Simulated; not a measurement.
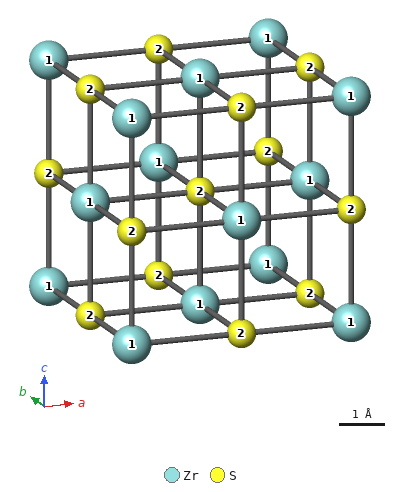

Figure 1. The structure as given in the input (ball-and-stick view of the cell 4 times as large as that of the calculation, set on its symmetry axes, seen slightly off an axis; atoms are numbered from 1 in the order of the input). Near neighbours in the crystal (not all of them lie inside the picture): Zr has 6 S at 2.62 Å; S has 6 Zr at 2.62 Å.

## ZrS: geometry relaxation (part 1 of 2)

System: ZrS (Fm-3m, 2 atoms in the cell).
Method: DFT, PBE, plane waves, PAW, no spin polarisation.

The structure derives from an entry of the Crystallography Open Database. Figures and captions count atoms from 1; the log counts them from 0 in places.

The program's output:
```
Warning: basis.ecutwfc = 240 eV is below the records' recommended 420 eV, and the density's cutoff is lower with it unless basis.ecutrho_ratio is high enough to keep the records' density cutoff: compare with a run at a higher cutoff
Engine: dft, x86_64-unknown-linux-gnu
Pseudopotentials: kind: paw
Pseudopotential: Zr, paw, valence charge 12, recommended cutoff 420 eV (normal), Zr.paw
Pseudopotential: S, paw, valence charge 6, recommended cutoff 420 eV (normal), S.paw
Functional definition: PBE
  parameter kappa = 0.804
  parameter beta = 0.06672455060314922
  exchange = pbe_x(kappa = kappa, mu = beta*pi^2/3)
  correlation = pbe_c(beta = beta)
Crystal: 2 atoms, lattice volume = 36.176 Å³
Basis set: ecut = 240 eV, 307 PW (Γ), exchange–correlation on 40×40×40 points (8 copies of the dense FFT grid, shifted against one another)
Bands: 13, of which v1, the nominal top of the filled ones, is band 9 counted from 1 (8 counted from 0)
Symmetry: 48 space group operations
Space group: Fm-3m (ITA 225), of the structure as read, at distance tolerance 3.3e-5 Å
k-points: 104 of 2744
Non-local potential: Zr, projectors of the file, l = 0: 3, l = 1: 2, l = 2: 2, l = 3: 2
Non-local potential: S, projectors of the file, l = 0: 2, l = 1: 2, l = 2: 2
PAW form: soft (Blöchl's): semilocal exchange-correlation on the pseudo side does not see the compensation charge
PAW one-centre angular grid: Zr, 590 points (default); XC on 64 Gauss nodes
PAW one-centre angular grid: S, 110 points (default); XC on 64 Gauss nodes
Initial density: superposition of atomic densities (neutral atoms: chi_scale 0, normalization atom), corrected by the library's trained network
Initial wavefunctions: pseudopotential atomic-orbital guess
Functional: x = pbe(κ = 0.804, μ = 0.2195149727645171), c = pbe(β = 0.06672455060314922)
SCF iter   1: F=—  HF=-5088.327301 eV  |F-HF|=—  |Δ(HF+E_count)|=         —  Δρ=8.88e-3  dr2=8.97e-3  ethr=1.77e-3  ⟨swp⟩=5.3  Hψ=16201  notcnv=0  defer=4
automatic band count: the SCF goes on with 17 bands, as 13 were too few: the levels above may hold too much charge
preconditioner: auto → Kerker (q_TF=auto, 2.429 Å⁻¹)  [metal: Δε(μ)=0.014 eV  Ē_g=11.503 eV  σ=0.100 eV  W_gap=0.08  n_scr=14 (ndim 8)  ℏωp=19.5 eV  f_vac=0.000  D(μ)=1.55/eV (n_scr^D=14)]
SCF iter   2: F=—  HF=-5088.324718 eV  |F-HF|=—  |Δ(HF+E_count)|=   2.58e-3  Δρ=4.57e-3  dr2=2.38e-3  ethr=4.98e-5  ⟨swp⟩=1.3  Hψ=2793  notcnv=0  defer=6
SCF iter   3: F=—  HF=-5088.324808 eV  |F-HF|=—  |Δ(HF+E_count)|=   8.98e-5  Δρ=3.69e-4  dr2=2.02e-5  ethr=1.32e-5  ⟨swp⟩=2.1  Hψ=2453  notcnv=0  defer=6
SCF iter   4: F=—  HF=-5088.324763 eV  |F-HF|=—  |Δ(HF+E_count)|=   4.50e-5  Δρ=1.51e-4  dr2=3.53e-6  ethr=1.12e-7  ⟨swp⟩=2.2  Hψ=1960  notcnv=0  defer=6
SCF iter   5: F=—  HF=-5088.324766 eV  |F-HF|=—  |Δ(HF+E_count)|=   2.97e-6  Δρ=2.35e-5  dr2=2.56e-7  ethr=1.96e-8  ⟨swp⟩=2.8  Hψ=2087  notcnv=0  defer=6
SCF iter   6: F=-5088.324766 eV  HF=-5088.324766 eV  |F-HF|=1.47e-9  |Δ(HF+E_count)|=   9.40e-9  Δρ=5.92e-6  dr2=1.06e-8  ethr=5.56e-10  ⟨swp⟩=9.4  Hψ=9087  notcnv=0
SCF 1 converged in 6 iterations: F = -5088.324766 eV  dr2 = 1.06e-8
  greatest PAW one-centre occupation: 1.008 electrons in one spin orbital (limit 2), on the Zr atom at site 0 (counted from 0), in its partial waves of l = 0
relax step   1: F+E_penalty+E_count = -5088.32476585 eV  Δ(F+E_penalty+E_count) = +0.000e0 eV  max|allowed force component| = 2.662e-30 eV/Å  Δτ_max = 0.0000 Å  P = -0.474 GPa  Ω = 36.176 Å³  (6 SCF iters, dr2 threshold 1.00e-7 eV, accepted)
Crystal: 2 atoms, lattice volume = 35.967 Å³
Bands: 17, of which v1, the nominal top of the filled ones, is band 9 counted from 1 (8 counted from 0)
Initial density: handed on by an earlier stage of this run
Initial wavefunctions: those handed on with the density
iter 1 solved again at ethr=4.96e-8 eV; its pass at ethr=3.10e-3 eV (dr2=8.93e-6 eV) is discarded
SCF iter   1: F=—  HF=-5088.337873 eV  |F-HF|=—  |Δ(HF+E_count)|=         —  Δρ=2.13e-4  dr2=8.17e-6  ethr=4.96e-8  ⟨swp⟩=2.0  Hψ=9594  notcnv=0
preconditioner: auto → Kerker (q_TF=auto, 2.431 Å⁻¹)  [metal: Δε(μ)=0.005 eV  Ē_g=11.522 eV  σ=0.100 eV  W_gap=0.03  n_scr=14 (ndim 8)  ℏωp=19.6 eV  f_vac=0.000  D(μ)=1.55/eV (n_scr^D=14)]
SCF iter   2: F=—  HF=-5088.337817 eV  |F-HF|=—  |Δ(HF+E_count)|=   5.61e-5  Δρ=1.16e-4  dr2=2.82e-6  ethr=4.54e-8  ⟨swp⟩=1.0  Hψ=1768  notcnv=0
SCF iter   3: F=-5088.337816 eV  HF=-5088.337816 eV  |F-HF|=1.93e-8  |Δ(HF+E_count)|=   2.62e-7  Δρ=1.83e-5  dr2=1.23e-7  ethr=1.11e-9  ⟨swp⟩=5.1  Hψ=8661  notcnv=0
SCF 2 converged in 3 iterations: F = -5088.337816 eV  dr2 = 1.23e-7
relax step   2: F+E_penalty+E_count = -5088.33781632 eV  Δ(F+E_penalty+E_count) = -1.305e-2 eV  max|allowed force component| = 1.668e-30 eV/Å  Δτ_max = 0.0000 Å  P = +0.538 GPa  Ω = 35.967 Å³  energy of the carried Pulay correction = +1.309e-2 eV  (3 SCF iters, dr2 threshold 2.00e-7 eV, rejected (line search))
Crystal: 2 atoms, lattice volume = 36.077 Å³
iter 1 solved again at ethr=1.19e-8 eV; its pass at ethr=3.10e-3 eV (dr2=2.15e-6 eV) is discarded
SCF iter   1: F=—  HF=-5088.331107 eV  |F-HF|=—  |Δ(HF+E_count)|=         —  Δρ=1.10e-4  dr2=1.88e-6  ethr=1.19e-8  ⟨swp⟩=2.0  Hψ=9549  notcnv=0
preconditioner: auto → Kerker (q_TF=auto, 2.430 Å⁻¹)  [metal: Δε(μ)=0.005 eV  Ē_g=11.499 eV  σ=0.100 eV  W_gap=0.03  n_scr=14 (ndim 8)  ℏωp=19.5 eV  f_vac=0.000  D(μ)=1.56/eV (n_scr^D=14)]
SCF iter   2: F=—  HF=-5088.331052 eV  |F-HF|=—  |Δ(HF+E_count)|=   5.54e-5  Δρ=5.72e-5  dr2=5.66e-7  ethr=1.05e-8  ⟨swp⟩=1.3  Hψ=2079  notcnv=0
SCF iter   3: F=—  HF=-5088.331052 eV  |F-HF|=—  |Δ(HF+E_count)|=   1.12e-7  Δρ=7.52e-6  dr2=1.98e-8  ethr=3.14e-9  ⟨swp⟩=2.3  Hψ=2731  notcnv=0
SCF iter   4: F=—  HF=-5088.331052 eV  |F-HF|=—  |Δ(HF+E_count)|=   2.98e-9  Δρ=2.19e-6  dr2=1.92e-9  ethr=1.10e-10  ⟨swp⟩=1.2  Hψ=1845  notcnv=0
SCF iter   5: F=—  HF=-5088.331052 eV  |F-HF|=—  |Δ(HF+E_count)|=  2.18e-11  Δρ=7.01e-7  dr2=7.25e-11  ethr=1.07e-11  ⟨swp⟩=1.8  Hψ=2015  notcnv=0
SCF iter   6: F=-5088.331052 eV  HF=-5088.331052 eV  |F-HF|=2.73e-12  |Δ(HF+E_count)|=  6.09e-11  Δρ=9.95e-8  dr2=1.95e-12  ethr=1.00e-12  ⟨swp⟩=5.0  Hψ=5521  notcnv=0
SCF 3 converged in 6 iterations: F = -5088.331052 eV  dr2 = 1.95e-12
relax step   3: F+E_penalty+E_count = -5088.33105170 eV  Δ(F+E_penalty+E_count) = -6.286e-3 eV  max|allowed force component| = 9.861e-31 eV/Å  Δτ_max = 0.0000 Å  P = -0.001 GPa  Ω = 36.077 Å³  energy of the carried Pulay correction = +6.140e-3 eV  (6 SCF iters, accepted)
Initial wavefunctions: pseudopotential atomic-orbital guess (no wavefunctions were taken with the density)
iter 1 solved again at ethr=1.95e-6 eV; its pass at ethr=3.10e-3 eV (dr2=3.51e-4 eV) is discarded
SCF iter   1: F=—  HF=-5088.325436 eV  |F-HF|=—  |Δ(HF+E_count)|=         —  Δρ=1.01e-4  dr2=1.23e-6  ethr=1.95e-6  ⟨swp⟩=2.1  Hψ=12449  notcnv=0
eigensolver tolerance schedule: the retry pair's looser diagonalisation over-reported the residual by 283.77 of it (diagonalisation noise at 0.22 of the residual, at the tolerance the schedule requests for it); recorded, not acted on — ethr = c·dr2/N_el stays at c = 1.0e-1
preconditioner: auto → Kerker (q_TF=auto, 2.430 Å⁻¹)  [metal: Δε(μ)=0.005 eV  Ē_g=11.500 eV  σ=0.100 eV  W_gap=0.03  n_scr=14 (ndim 8)  ℏωp=19.5 eV  f_vac=0.000  D(μ)=1.55/eV (n_scr^D=14)]
SCF iter   2: F=—  HF=-5088.325382 eV  |F-HF|=—  |Δ(HF+E_count)|=   5.41e-5  Δρ=5.30e-5  dr2=3.21e-7  ethr=6.84e-9  ⟨swp⟩=2.4  Hψ=2676  notcnv=0
SCF iter   3: F=—  HF=-5088.325381 eV  |F-HF|=—  |Δ(HF+E_count)|=   4.85e-8  Δρ=2.64e-6  dr2=2.19e-9  ethr=1.78e-9  ⟨swp⟩=2.0  Hψ=2653  notcnv=0
SCF iter   4: F=—  HF=-5088.325381 eV  |F-HF|=—  |Δ(HF+E_count)|=  1.35e-10  Δρ=9.73e-7  dr2=2.44e-10  ethr=1.21e-11  ⟨swp⟩=2.8  Hψ=2617  notcnv=0
SCF iter   5: F=—  HF=-5088.325381 eV  |F-HF|=—  |Δ(HF+E_count)|=  3.09e-11  Δρ=2.95e-7  dr2=2.22e-11  ethr=1.36e-12  ⟨swp⟩=1.7  Hψ=2068  notcnv=0
SCF iter   6: F=-5088.325381 eV  HF=-5088.325381 eV  |F-HF|=9.09e-13  |Δ(HF+E_count)|=  1.82e-12  Δρ=3.46e-8  dr2=5.25e-13  ethr=1.00e-12  ⟨swp⟩=4.0  Hψ=4681  notcnv=0
SCF 4 converged in 6 iterations: F = -5088.325381 eV  dr2 = 5.25e-13
relax step   4: F+E_penalty+E_count = -5088.32538150 eV  Δ(F+E_penalty+E_count) = +5.670e-3 eV  max|allowed force component| = 9.861e-31 eV/Å  Δτ_max = 0.0000 Å  P = -0.114 GPa  Ω = 36.077 Å³  stress off target by 1.14e-1 GPa  SCF on the basis re-selected at this cell (its energy is not comparable with the rows above)  (6 SCF iters)
basis re-selected at this cell: Δ(F+E_penalty+E_count) = +5.670e-3 eV, ΔP = -0.113 GPa vs the last step (what re-selecting the basis moved, of the pressure what is left beyond the Pulay correction that the steps carried, after the strain that the cell walked since its last selection, with what the two solves' SCF thresholds leave and, on support functions, any second-order correction that the steps lacked; it is no measure of the basis error at this ecutwfc). This SCF's stress stands 1.14e-1 GPa from its target on what of the cell is left free (relax.cell.stress_tol is 5.00e-2 GPa) and its largest allowed force component is 9.86e-31 eV/Å (relax.f_tol is 5.00e-3 eV/Å): not within both, so this SCF does not close the relaxation
Crystal: 2 atoms, lattice volume = 36.054 Å³
iter 1 solved again at ethr=6.40e-10 eV; its pass at ethr=3.10e-3 eV (dr2=1.15e-7 eV) is discarded
SCF iter   1: F=—  HF=-5088.326928 eV  |F-HF|=—  |Δ(HF+E_count)|=         —  Δρ=2.38e-5  dr2=1.05e-7  ethr=6.40e-10  ⟨swp⟩=2.0  Hψ=9555  notcnv=0
preconditioner: auto → Kerker (q_TF=auto, 2.430 Å⁻¹)  [metal: Δε(μ)=0.005 eV  Ē_g=11.504 eV  σ=0.100 eV  W_gap=0.03  n_scr=14 (ndim 8)  ℏωp=19.6 eV  f_vac=0.000  D(μ)=1.55/eV (n_scr^D=14)]
SCF iter   2: F=—  HF=-5088.326873 eV  |F-HF|=—  |Δ(HF+E_count)|=   5.50e-5  Δρ=1.34e-5  dr2=3.93e-8  ethr=5.85e-10  ⟨swp⟩=2.1  Hψ=2607  notcnv=0
SCF iter   3: F=-5088.326873 eV  HF=-5088.326873 eV  |F-HF|=1.55e-10  |Δ(HF+E_count)|=   3.61e-9  Δρ=2.48e-6  dr2=2.18e-9  ethr=1.81e-10  ⟨swp⟩=6.0  Hψ=6521  notcnv=0
SCF 5 converged in 3 iterations: F = -5088.326873 eV  dr2 = 2.18e-9
relax step   5: F+E_penalty+E_count = -5088.32687297 eV  Δ(F+E_penalty+E_count) = -1.491e-3 eV  max|allowed force component| = 1.591e-29 eV/Å  Δτ_max = 0.0000 Å  P = -0.013 GPa  Ω = 36.054 Å³  energy of the carried Pulay correction = +1.482e-3 eV  (3 SCF iters, dr2 threshold 3.26e-8 eV, accepted)
iter 1 solved again at ethr=2.00e-6 eV; its pass at ethr=3.10e-3 eV (dr2=3.59e-4 eV) is discarded
SCF iter   1: F=—  HF=-5088.325387 eV  |F-HF|=—  |Δ(HF+E_count)|=         —  Δρ=2.85e-5  dr2=9.59e-8  ethr=2.00e-6  ⟨swp⟩=2.1  Hψ=12452  notcnv=0
eigensolver tolerance schedule: the retry pair's looser diagonalisation over-reported the residual by 3748.46 of it (diagonalisation noise at an unbounded share of the residual, at the tolerance the schedule requests for it); recorded, not acted on — ethr = c·dr2/N_el stays at c = 1.0e-1
preconditioner: auto → Kerker (q_TF=auto, 2.430 Å⁻¹)  [metal: Δε(μ)=0.005 eV  Ē_g=11.505 eV  σ=0.100 eV  W_gap=0.03  n_scr=14 (ndim 8)  ℏωp=19.6 eV  f_vac=0.000  D(μ)=1.55/eV (n_scr^D=14)]
SCF iter   2: F=—  HF=-5088.325332 eV  |F-HF|=—  |Δ(HF+E_count)|=   5.51e-5  Δρ=1.56e-5  dr2=2.87e-8  ethr=5.33e-10  ⟨swp⟩=2.1  Hψ=2759  notcnv=0
SCF iter   3: F=—  HF=-5088.325332 eV  |F-HF|=—  |Δ(HF+E_count)|=   4.91e-9  Δρ=1.74e-6  dr2=9.97e-10  ethr=1.59e-10  ⟨swp⟩=2.0  Hψ=2649  notcnv=0
SCF iter   4: F=—  HF=-5088.325332 eV  |F-HF|=—  |Δ(HF+E_count)|=  1.31e-10  Δρ=6.04e-7  dr2=8.19e-11  ethr=5.54e-12  ⟨swp⟩=2.1  Hψ=2401  notcnv=0
SCF iter   5: F=-5088.325332 eV  HF=-5088.325332 eV  |F-HF|=0.00e0  |Δ(HF+E_count)|=  1.27e-11  Δρ=1.28e-7  dr2=5.95e-12  ethr=1.00e-12  ⟨swp⟩=4.9  Hψ=5347  notcnv=0
SCF 6 converged in 5 iterations: F = -5088.325332 eV  dr2 = 5.95e-12
relax step   6: F+E_penalty+E_count = -5088.32533227 eV  Δ(F+E_penalty+E_count) = +1.541e-3 eV  max|allowed force component| = 9.861e-30 eV/Å  Δτ_max = 0.0000 Å  P = -0.022 GPa  Ω = 36.054 Å³  stress off target by 2.17e-2 GPa  SCF on the basis re-selected at this cell (its energy is not comparable with the rows above)  (5 SCF iters)
```

Timing: the PBE cell relaxation behind this (2 atoms in its input) took 11 s on one thread of AMD EPYC 7R43 (Zen 3), with a peak memory of 0.46 GiB. The command was `dft run input.yaml --threads 1 --pin off --max-ram 2560MiB --backend cpu --events-out ev --progress --plain --runs-dir out`. The host was shared, and the program was a development build.
